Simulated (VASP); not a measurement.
# Band structure of ZnSe by rev-vdW-DF2 and TB-mBJ

Stilleite (ZnSe), cubic, space group F4̄3m (No. 216), a = 5.693 Å. The same cell and path were run with rev-vdW-DF2 and TB-mBJ in VASP. Each set has its zero at its own valence-band top.

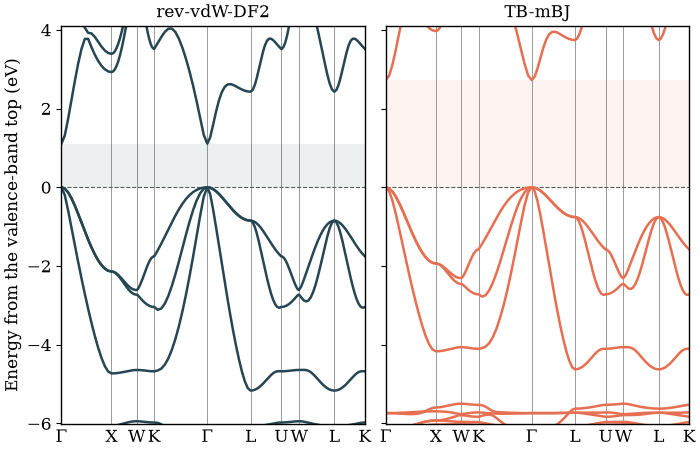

| functional | gap on the path (eV) | smallest vertical gap (eV) | valence top | conduction bottom |
| --- | --- | --- | --- | --- |
| rev-vdW-DF2 | 1.11 | 1.11 | Γ | Γ |
| TB-mBJ | 2.72 | 2.72 | Γ | Γ |

TB-mBJ gives the widest gap on this path, 2.72 eV, and rev-vdW-DF2 the narrowest, 1.11 eV: 1.61 eV apart. Both band edges stay at the same points. The run leaves out spin–orbit coupling, which splits some of these bands by up to a few tenths of an eV.

Unless a measurement is named, the values are calculated.

Wall times of the underlying runs (VASP, SCF and bands, ZnSe, 2 atoms, k-mesh 8×8×8, cutoff 400 eV), all on 2 MPI ranks of AMD EPYC 7R43 (Zen 3), shared host:

| level | wall time |
| --- | --- |
| rev-vdW-DF2 | 67 s |
| TB-mBJ | 85 s |
